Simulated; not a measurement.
# YHO2 (P2_1/m): what size, symmetry and threads cost in G0W0

Aim: time one G0W0 calculation on YHO2 (P2_1/m) in larger cells, without symmetry and on fewer threads.

Program: an electronic-structure code. Level of theory: G0W0 on LDA, plane waves, PAW. Results are calculated unless marked as measured.

### Step 1. Starting point

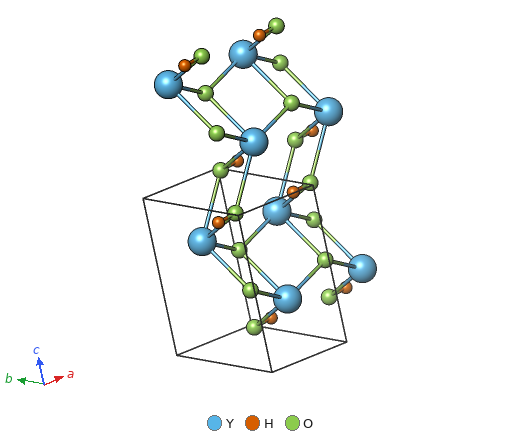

Start, viewed from a free direction; yttrium blue, hydrogen orange, oxygen green. 2×1×2 cells are drawn.

The cell is the Materials Project's (PBE, PBE+U or r2SCAN) relaxed one; the ions were relaxed with LDA. The default PAW set here is soft_2. Its files were made with PBE.

### Step 2. 8 atoms (1×1×1 cells), 4×4×2 mesh

Now the one-shot GW correction: screening in the RPA, then the self-energy of the levels asked for.

Input file input.yaml:

```yaml
crystal:
  lattice:
    - [4.3011490662, 0.0, 0.0]
    - [0.0, 3.63345779, 0.0]
    - [-1.9421684083, 0.0, 5.6361514865]
  atoms:
    - { symbol: "Y", position: [0.3320154673, 0.75, 0.6882440528] }
    - { symbol: "Y", position: [0.6679845327, 0.25, 0.3117559472] }
    - { symbol: H, position: [0.0202808932, 0.25, 0.9235680256] }
    - { symbol: H, position: [0.9797191068, 0.75, 0.0764319744] }
    - { symbol: O, position: [0.2346033773, 0.25, 0.4507526126] }
    - { symbol: O, position: [0.7653966227, 0.75, 0.5492473874] }
    - { symbol: O, position: [0.2533927695, 0.25, 0.9383966166] }
    - { symbol: O, position: [0.7466072305, 0.75, 0.0616033834] }
kpoints:
  mp_grid: { grid: [4, 4, 2] }
hamiltonian:
  xc: lda
scf:
  occupations: { method: fixed }
gw:
  n_empty_bands: 92
  ecut_chi: 60.0
  qp_bands: [v1, c1]
  qp_kpoints: band_edges
  screening: { model: contour_deformation }
```

Run with:

```
$ dft run input.yaml --threads 16 --pin off --max-ram 36864MiB --backend cpu --events-out ev --progress --plain --runs-dir out
```

Numbers of over 12 decimals in the logs are rounded to 6 here.

The program printed:

```text
Engine: dft, aarch64-unknown-linux-gnu
Pseudopotentials: kind: paw
Pseudopotential: Y, paw, valence charge 11, recommended cutoff 420 eV (normal), Y.paw
Pseudopotential: H, paw, valence charge 1, recommended cutoff 420 eV (normal), H.paw
Pseudopotential: O, paw, valence charge 6, recommended cutoff 420 eV (normal), O.paw
Functional definition: SPW92
  exchange = slater_x
  correlation = pw_c
Crystal: 8 atoms, lattice volume = 88.082 Å³
Basis set: ecut = 420 eV, 1713 PW (Γ)
Bands: 32, of which v1, the nominal top of the filled ones, is band 24 counted from 1 (23 counted from 0)
Symmetry: 4 space group operations
Space group: P21/m (ITA 11), of the structure as read, at distance tolerance 4.4e-5 Å
k-points: 18 of 32
Non-local potential: Y, projectors of the file, l = 0: 3, l = 1: 2, l = 2: 2, l = 3: 1
Non-local potential: H, projectors of the file, l = 0: 2, l = 1: 1
Non-local potential: O, projectors of the file, l = 0: 2, l = 1: 2, l = 2: 1
PAW form: soft (Blöchl's): semilocal exchange-correlation on the pseudo side does not see the compensation charge
PAW frozen core: Y, regenerated for the run's functional, and the local potential with it (the file was generated under x = pbe(κ = 0.804, μ = 0.219515), c = pbe(β = 0.066725))
PAW frozen core: O, regenerated for the run's functional, and the local potential with it (the file was generated under x = pbe(κ = 0.804, μ = 0.219515), c = pbe(β = 0.066725))
PAW one-centre angular grid: Y, 590 points (default); XC on 64 Gauss nodes
PAW one-centre angular grid: H, 110 points (default); XC on 64 Gauss nodes
PAW one-centre angular grid: O, 110 points (default); XC on 64 Gauss nodes
Initial density: superposition of atomic densities (neutral atoms: chi_scale 0, normalization atom), corrected by the library's trained network
Initial wavefunctions: pseudopotential atomic-orbital guess
Functional: x = slater, c = lda
SCF iter   1: F=—  HF=-9755.312134 eV  |F-HF|=—  |Δ(HF+E_count)|=         —  Δρ=1.66e-2  dr2=2.22e-1  ethr=1.77e-3  ⟨swp⟩=4.9  Hψ=2099  notcnv=0  defer=106
preconditioner: auto → Resta (q_TF=auto, 2.466 Å⁻¹)  ε∞=3.6  [insulator: Δε(μ)=3.788 eV  Ē_g=16.311 eV  n_scr=26 (ndim 8)  ℏωp=26.2 eV  f_vac=0.022  ε∞_Penn≈3.6]
SCF iter   2: F=—  HF=-9755.260234 eV  |F-HF|=—  |Δ(HF+E_count)|=   5.19e-2  Δρ=6.61e-3  dr2=1.81e-2  ethr=4.63e-4  ⟨swp⟩=2.1  Hψ=978  notcnv=0  defer=108
SCF iter   3: F=—  HF=-9755.255819 eV  |F-HF|=—  |Δ(HF+E_count)|=   4.41e-3  Δρ=2.72e-3  dr2=3.97e-3  ethr=3.76e-5  ⟨swp⟩=2.0  Hψ=814  notcnv=0  defer=108
SCF iter   4: F=—  HF=-9755.254890 eV  |F-HF|=—  |Δ(HF+E_count)|=   9.30e-4  Δρ=1.17e-3  dr2=1.03e-3  ethr=8.26e-6  ⟨swp⟩=2.0  Hψ=776  notcnv=0  defer=107
SCF iter   5: F=—  HF=-9755.254642 eV  |F-HF|=—  |Δ(HF+E_count)|=   2.47e-4  Δρ=2.09e-4  dr2=3.52e-5  ethr=2.14e-6  ⟨swp⟩=2.1  Hψ=778  notcnv=0  defer=78
SCF iter   6: F=—  HF=-9755.254648 eV  |F-HF|=—  |Δ(HF+E_count)|=   5.87e-6  Δρ=4.06e-5  dr2=9.97e-7  ethr=7.34e-8  ⟨swp⟩=2.6  Hψ=870  notcnv=0  defer=53
SCF iter   7: F=-9755.254648 eV  HF=-9755.254648 eV  |F-HF|=1.51e-8  |Δ(HF+E_count)|=   1.51e-7  Δρ=6.51e-6  dr2=4.27e-8  ethr=2.08e-10  ⟨swp⟩=10.3  Hψ=2236  notcnv=0
SCF 1 converged in 7 iterations: F = -9755.254648 eV  dr2 = 4.27e-8
[...]
NSCF: frozen V_eff on 18 k-points
G₀W₀ screening: q 1/18
[... further progress lines ...]
NSCF: frozen V_eff on 1 k-points
NSCF: frozen V_eff on 1 k-points
SCF converged after 7 iterations
Free energy (F): -9755.254648 eV
Harris-Foulkes:  -9755.254648 eV  (|F-HF|=1.51e-8)
Internal energy: -9755.254648 eV  (E = F + TS)
E sigma→0 (E₀):  -9755.254648 eV
Fermi energy:    7.168420 eV
--- Per-component energies (eV) ---
  E_band       = -236.800889
  E_kinetic    = 1339.199461
  E_local      = -2573.801934  (includes V_loc(G=0)·N_el)
  E_nonlocal   = 310.017486
  E_hartree    = 873.764355
  E_xc         = -654.430063
  E_vxc        = -797.473333  (∫ρ·V_xc dr)
  E_paw        = -6038.849035  (= ΣΔE_a)
  E_vpaw       = -262.280868  (= ΣTr[D̂ρ^β])
  E_aug_tail   = 0.007675  (compensation charges beyond the density's cutoff)
  E_ewald      = -3012.209451
  E_core_change = 1.046858  (= ΣΔE_core)
  E_smearing   = -0.000000  (= −TS)
  E_closure    = 0.000000  (closes the sum)
  Σ components = -9755.254648   (vs F -9755.254648, Δ=0.00e0)
--- Band table (eV; the first three rows and the last of 18) ---
  k-point 0: bands = [... 20 lower, 6.1492, 6.4180, 6.6840, 7.0977, 11.1475, 11.8223, 12.7977, 13.7721, ... 4 higher]
  k-point 1: bands = [... 20 lower, 5.5320, 6.1309, 6.7326, 7.1684, 12.2382, 12.3541, 13.1888, 13.2770, ... 4 higher]
  k-point 2: bands = [... 20 lower, 6.1071, 6.2947, 6.4778, 6.6290, 11.6803, 12.3124, 13.2888, 13.8451, ... 4 higher]
  k-point 17: bands = [... 20 lower, 6.1524, 6.1524, 6.3699, 6.3699, 12.6507, 12.6507, 13.9555, 13.9555, ... 4 higher]
--- G₀W₀: contour deformation, 5 samples at zero and on the imaginary axis and 1 off it, 32 q-points, 92 empty bands' worth ---
  eigenvalues of the whole cell's RPA ε∞ on this k-mesh (on a slab, of 1 + 4πα/V) = 3.5806, 3.7857, 3.8513; static W/v taken at q = 0 is 0.268250
  gw.qp_kpoints: band_edges: 8 of 18 stored k-points solved, in 1 pass; an edge of the gap read off the rows below is read off those points alone
    valence top: of the k-points left out ik 6 came nearest to being solved in a further pass, in band 24 (counted from 1, as in the quasiparticle table): it holds the edge there only if its correction is more favourable than any solved in that band by at least 0.501 eV; those differ by 0.179 eV
    conduction bottom: of the k-points left out ik 2 came nearest to being solved in a further pass, in band 25 (counted from 1, as in the quasiparticle table): it holds the edge there only if its correction is more favourable than any solved in that band by at least 0.533 eV; those differ by 0.482 eV
    ik  band        ε_KS         Σx   Σc(E_QP)       V_xc       Z   E_QP_lin       E_QP  E_QP is
     0    24      7.0977   -25.8689     4.6830   -20.9188  0.7699     6.8299     6.8307  root
     0    25     11.1475    -7.1120    -3.8549   -12.1370  0.8408    12.3287    12.3175  root
     1    24      7.1684   -26.0782     4.7141   -21.0898  0.7704     6.8933     6.8942  root
     1    25     12.2382    -7.1327    -4.0390   -12.6468  0.8312    13.7346    13.7132  root
     3    24      6.7462   -25.7530     4.7583   -20.5806  0.7696     6.3300     6.3321  root
     3    25     12.0825    -8.3294    -3.8886   -13.7214  0.8268    13.6076    13.5859  root
     8    24      6.7482   -25.5207     4.7213   -20.4560  0.7670     6.4033     6.4048  root
     8    25     11.8804    -8.5608    -3.9354   -14.0943  0.8257    13.5030    13.4785  root
     9    24      6.7699   -25.5830     4.7405   -20.4967  0.7670     6.4226     6.4241  root
     9    25     12.2130    -8.0959    -4.0587   -13.7252  0.8269    13.8080    13.7834  root
    10    24      6.8009   -25.6701     4.7733   -20.5207  0.7669     6.4230     6.4248  root
    10    25     12.2522    -8.6063    -4.0093   -14.2260  0.8236    13.8888    13.8626  root
    11    24      6.7175   -25.5033     4.7566   -20.3727  0.7662     6.3417     6.3434  root
    11    25     12.5143    -8.7104    -4.0708   -14.4240  0.8207    14.1857    14.1570  root
    12    24      6.7397   -25.9193     4.8463   -20.6267  0.7688     6.2910     6.2935  root
    12    25     12.2747    -8.7321    -4.0115   -14.3952  0.8240    13.9538    13.9263  root
```

The job ended after 5.6 s (16 threads of Arm Neoverse V2, shared host; peak memory 0.91 GiB; 62 s of CPU time).

In the SCF lines HF is the Harris–Foulkes energy and dr2 the Hartree energy of the density residual, in eV; the loop may stop once dr2 is under the threshold and the program's other checks hold. Hψ counts applications of the Hamiltonian.

Numbers from this step:

| Property | Result |
| --- | --- |
| bands summed | 116 |
| RPA ε∞ on this mesh (eigenvalues) | 3.581, 3.786, 3.851 |
| plane waves in the screening matrix | 93 |
| q-points in the mesh | 32 |
| G0W0 gap on the mesh | 5.423 eV |
| k of the valence top | 0, 0, -0.5 |
| k of the conduction bottom | 0, 0, 0 |
| starting gap on the mesh | 3.979 eV |
| Z at the valence top | 0.7704 |
| Z at the conduction bottom | 0.8408 |
| least direct G0W0 gap on the computed points | 5.487 eV |

The gap on the mesh goes from 3.98 eV to 5.42 eV, a correction of +1.44 eV. Between the two edge states, bare exchange in place of the xc potential would open the gap by 10.01 eV, and correlation takes back 8.57 eV.

### Step 3. No symmetry, 4×4×2 mesh

input.yaml: that of step 2 with these lines changed.

```diff
@@ -14,2 +14,3 @@
     - { symbol: O, position: [0.7466072305, 0.75, 0.0616033834] }
+  symmetry: { detect: false }
 kpoints:
```

The program printed:

```text
[...]
Crystal: 8 atoms, lattice volume = 88.082 Å³
Basis set: ecut = 420 eV, 1713 PW (Γ)
Bands: 32, of which v1, the nominal top of the filled ones, is band 24 counted from 1 (23 counted from 0)
Symmetry: 1 space group operations
k-points: 20 of 32 (time reversal used)
[...]
8    25     11.8804    -8.5608    -3.9354   -14.0943  0.8257    13.5030    13.4785  root
[...]
13    24      6.7699   -25.5830     4.7405   -20.4967  0.7670     6.4226     6.4241  root
    13    25     12.2130    -8.0959    -4.0587   -13.7251  0.8269    13.8080    13.7834  root
    14    24      6.7397   -25.9193     4.8463   -20.6267  0.7688     6.2910     6.2935  root
    14    25     12.2747    -8.7321    -4.0115   -14.3952  0.8240    13.9538    13.9263  root
[key lines of the parts left out:]
SCF converged after 7 iterations
Free energy (F): -9755.254648 eV
Fermi energy:    7.168423 eV
```

Run time: 9.1 s. Hardware: 16 threads; peak memory 1.3 GiB.

Numbers from this step:

```
bands summed                                 : 116
RPA ε∞ on this mesh (eigenvalues)            : 3.581, 3.786, 3.851
plane waves in the screening matrix          : 93
G0W0 gap on the mesh                         : 5.423 eV
k of the valence top                         : 0, 0, -0.5
k of the conduction bottom                   : 0, 0, 0
starting gap on the mesh                     : 3.979 eV
least direct G0W0 gap on the computed points : 5.487 eV
```

Against the run with 4×4×2 mesh, 92 empty bands, screening to 60 eV, the gap moves by +0.000 eV.

### Step 4. 1 thread, 4×4×2 mesh

input.yaml: that of step 3 with these lines changed.

```diff
@@ -14,3 +14,2 @@
     - { symbol: O, position: [0.7466072305, 0.75, 0.0616033834] }
-  symmetry: { detect: false }
 kpoints:
```

Run with:

```
$ dft run input.yaml --threads 1 --pin off --max-ram 36864MiB --backend cpu --events-out ev --progress --plain --runs-dir out
```

The program printed:

```text
[...]
Crystal: 8 atoms, lattice volume = 88.082 Å³
Basis set: ecut = 420 eV, 1713 PW (Γ)
Bands: 32, of which v1, the nominal top of the filled ones, is band 24 counted from 1 (23 counted from 0)
Symmetry: 4 space group operations
[...]
k-points: 18 of 32
[...]
8    25     11.8804    -8.5608    -3.9354   -14.0943  0.8257    13.5030    13.4785  root
[...]
11    24      6.7175   -25.5033     4.7566   -20.3727  0.7662     6.3417     6.3434  root
    11    25     12.5143    -8.7104    -4.0708   -14.4240  0.8207    14.1857    14.1570  root
    12    24      6.7397   -25.9193     4.8463   -20.6267  0.7688     6.2910     6.2935  root
    12    25     12.2747    -8.7321    -4.0115   -14.3952  0.8240    13.9538    13.9263  root
[key lines of the parts left out:]
SCF converged after 7 iterations
Free energy (F): -9755.254648 eV
Fermi energy:    7.168420 eV
```

It took 41 s on 1 thread; peak memory 0.36 GiB.

(Unchanged from step 3.)

Against the run with 4×4×2 mesh, 92 empty bands, screening to 60 eV, the gap moves by +0.000 eV.

### Step 5. 2 threads, 4×4×2 mesh

input.yaml is that of step 4.

Run with:

```
$ dft run input.yaml --threads 2 --pin off --max-ram 36864MiB --backend cpu --events-out ev --progress --plain --runs-dir out
```

The program printed:

```text
[...]
Crystal: 8 atoms, lattice volume = 88.082 Å³
Basis set: ecut = 420 eV, 1713 PW (Γ)
Bands: 32, of which v1, the nominal top of the filled ones, is band 24 counted from 1 (23 counted from 0)
Symmetry: 4 space group operations
[...]
k-points: 18 of 32
[...]
8    25     11.8804    -8.5608    -3.9354   -14.0943  0.8257    13.5030    13.4785  root
[...]
11    24      6.7175   -25.5033     4.7566   -20.3727  0.7662     6.3417     6.3434  root
    11    25     12.5143    -8.7104    -4.0708   -14.4240  0.8207    14.1857    14.1570  root
    12    24      6.7397   -25.9193     4.8463   -20.6267  0.7688     6.2910     6.2935  root
    12    25     12.2747    -8.7321    -4.0115   -14.3952  0.8240    13.9538    13.9263  root
[key lines of the parts left out:]
SCF converged after 7 iterations
Free energy (F): -9755.254648 eV
Fermi energy:    7.168420 eV
```

Elapsed: 21 s, on 2 threads; peak memory 0.39 GiB.

(Unchanged from step 3.)

Against the run with 4×4×2 mesh, 92 empty bands, screening to 60 eV, the gap moves by +0.000 eV.

### Step 6. 4 threads, 4×4×2 mesh

input.yaml is that of step 5.

Run with:

```
$ dft run input.yaml --threads 4 --pin off --max-ram 36864MiB --backend cpu --events-out ev --progress --plain --runs-dir out
```

The program printed:

```text
[...]
Crystal: 8 atoms, lattice volume = 88.082 Å³
Basis set: ecut = 420 eV, 1713 PW (Γ)
Bands: 32, of which v1, the nominal top of the filled ones, is band 24 counted from 1 (23 counted from 0)
Symmetry: 4 space group operations
[...]
k-points: 18 of 32
[...]
8    25     11.8804    -8.5608    -3.9354   -14.0943  0.8257    13.5030    13.4785  root
[...]
11    24      6.7175   -25.5033     4.7566   -20.3727  0.7662     6.3417     6.3434  root
    11    25     12.5143    -8.7104    -4.0708   -14.4240  0.8207    14.1857    14.1570  root
    12    24      6.7397   -25.9193     4.8463   -20.6267  0.7688     6.2910     6.2935  root
    12    25     12.2747    -8.7321    -4.0115   -14.3952  0.8240    13.9538    13.9263  root
[key lines of the parts left out:]
SCF converged after 7 iterations
Free energy (F): -9755.254648 eV
Fermi energy:    7.168420 eV
```

Wall time 12 s (4 threads); peak memory 0.46 GiB.

This step gave:

- bands summed: 116
- RPA ε∞ on this mesh (eigenvalues): 3.581, 3.786, 3.851
- plane waves in the screening matrix: 93
- G0W0 gap on the mesh: 5.423 eV
- k of the valence top: 0, 0, -0.5
- k of the conduction bottom: 0, 0, 0
- starting gap on the mesh: 3.979 eV
- least direct G0W0 gap on the computed points: 5.487 eV

Against the run with 4×4×2 mesh, 92 empty bands, screening to 60 eV, the gap moves by +0.000 eV.

### Step 7. 8 threads, 4×4×2 mesh

input.yaml is that of step 6.

Run with:

```
$ dft run input.yaml --threads 8 --pin off --max-ram 36864MiB --backend cpu --events-out ev --progress --plain --runs-dir out
```

The program printed:

```text
[...]
Crystal: 8 atoms, lattice volume = 88.082 Å³
Basis set: ecut = 420 eV, 1713 PW (Γ)
Bands: 32, of which v1, the nominal top of the filled ones, is band 24 counted from 1 (23 counted from 0)
Symmetry: 4 space group operations
[...]
k-points: 18 of 32
[...]
8    25     11.8804    -8.5608    -3.9354   -14.0943  0.8257    13.5030    13.4785  root
[...]
11    24      6.7175   -25.5033     4.7566   -20.3727  0.7662     6.3417     6.3434  root
    11    25     12.5143    -8.7104    -4.0708   -14.4240  0.8207    14.1857    14.1570  root
    12    24      6.7397   -25.9193     4.8463   -20.6267  0.7688     6.2910     6.2935  root
    12    25     12.2747    -8.7321    -4.0115   -14.3952  0.8240    13.9538    13.9263  root
[key lines of the parts left out:]
SCF converged after 7 iterations
Free energy (F): -9755.254648 eV
Fermi energy:    7.168420 eV
```

Elapsed: 7 s, on 8 threads; peak memory 0.6 GiB; 48 s of CPU time.

This step gave:

- bands summed: 116
- RPA ε∞ on this mesh (eigenvalues): 3.581, 3.786, 3.851
- plane waves in the screening matrix: 93
- G0W0 gap on the mesh: 5.423 eV
- k of the valence top: 0, 0, -0.5
- k of the conduction bottom: 0, 0, 0
- starting gap on the mesh: 3.979 eV
- least direct G0W0 gap on the computed points: 5.487 eV

Against the run with 4×4×2 mesh, 92 empty bands, screening to 60 eV, the gap moves by +0.000 eV.

### Step 8. 16 atoms (1×2×1 cells), 4×2×2 mesh

Input file input.yaml:

```yaml
crystal:
  lattice:
    - [4.3011490662, 0.0, 0.0]
    - [0.0, 7.26691558, 0.0]
    - [-1.9421684083, 0.0, 5.6361514865]
  atoms:
    - { symbol: "Y", position: [0.3320154673, 0.375, 0.6882440528] }
    - { symbol: "Y", position: [0.6679845327, 0.125, 0.3117559472] }
    - { symbol: H, position: [0.0202808932, 0.125, 0.9235680256] }
    - { symbol: H, position: [0.9797191068, 0.375, 0.0764319744] }
    - { symbol: O, position: [0.2346033773, 0.125, 0.4507526126] }
    - { symbol: O, position: [0.7653966227, 0.375, 0.5492473874] }
    - { symbol: O, position: [0.2533927695, 0.125, 0.9383966166] }
    - { symbol: O, position: [0.7466072305, 0.375, 0.0616033834] }
    - { symbol: "Y", position: [0.3320154673, 0.875, 0.6882440528] }
    - { symbol: "Y", position: [0.6679845327, 0.625, 0.3117559472] }
    - { symbol: H, position: [0.0202808932, 0.625, 0.9235680256] }
    - { symbol: H, position: [0.9797191068, 0.875, 0.0764319744] }
    - { symbol: O, position: [0.2346033773, 0.625, 0.4507526126] }
    - { symbol: O, position: [0.7653966227, 0.875, 0.5492473874] }
    - { symbol: O, position: [0.2533927695, 0.625, 0.9383966166] }
    - { symbol: O, position: [0.7466072305, 0.875, 0.0616033834] }
kpoints:
  mp_grid: { grid: [4, 2, 2] }
hamiltonian:
  xc: lda
scf:
  occupations: { method: fixed }
gw:
  n_empty_bands: 184
  ecut_chi: 60.0
  qp_bands: [v1, c1]
  qp_kpoints: band_edges
  screening: { model: contour_deformation }
```

Run with:

```
$ dft run input.yaml --threads 16 --pin off --max-ram 36864MiB --backend cpu --events-out ev --progress --plain --runs-dir out
```

The program printed:

```text
[...]
Crystal: 16 atoms, lattice volume = 176.164 Å³
Basis set: ecut = 420 eV, 3421 PW (Γ)
Bands: 64, of which v1, the nominal top of the filled ones, is band 48 counted from 1 (47 counted from 0)
Symmetry: 8 space group operations
[...]
k-points: 12 of 16
[...]
3    49     12.0825    -8.3294    -3.8886   -13.7214  0.8268    13.6076    13.5859  root
[...]
7    48      6.7699   -25.5830     4.7405   -20.4967  0.7670     6.4226     6.4241  root
     7    49     12.2130    -8.0959    -4.0587   -13.7252  0.8269    13.8080    13.7834  root
     8    48      6.7397   -25.9193     4.8463   -20.6267  0.7688     6.2910     6.2935  root
     8    49     12.2747    -8.7321    -4.0115   -14.3952  0.8240    13.9538    13.9263  root
[key lines of the parts left out:]
SCF converged after 7 iterations
Free energy (F): -19510.509296 eV
Fermi energy:    7.168420 eV
```

The job ended after 17 s (16 threads; peak memory 2.1 GiB; 3.8 min of CPU time).

This step gave:

* bands summed: 232
* RPA ε∞ on this mesh (eigenvalues): 3.581, 3.786, 3.851
* plane waves in the screening matrix: 181
* G0W0 gap on the mesh: 5.423 eV
* k of the valence top: 0, 0, -0.5
* k of the conduction bottom: 0, 0, 0
* starting gap on the mesh: 3.979 eV
* least direct G0W0 gap on the computed points: 5.487 eV

The gap on the mesh goes from 3.98 eV to 5.42 eV, a correction of +1.44 eV. Between the two edge states, bare exchange in place of the xc potential would open the gap by 10.01 eV, and correlation takes back 8.57 eV.

(Part 1 of 3 ends here.)

[Paths, hosts, dates, memory and timing lines, banners, echoed tables and standing remarks are left out of the program output.]

[Logs are printed without paths, hosts, clocks, repeated set-up lines and the standing remarks that a program may print on its own settings, such as how far it seeks lower states.]

[Runs of the session that timed out or met a known fault of the program may be left out.]

[Cells called generated may have been cut or substituted from an entry of the Crystallography Open Database or the Materials Project.]

[Hosts, paths, dates, database ids (printed as entryN), source tags and the programs' standing remarks are cut or masked in the printed files.]
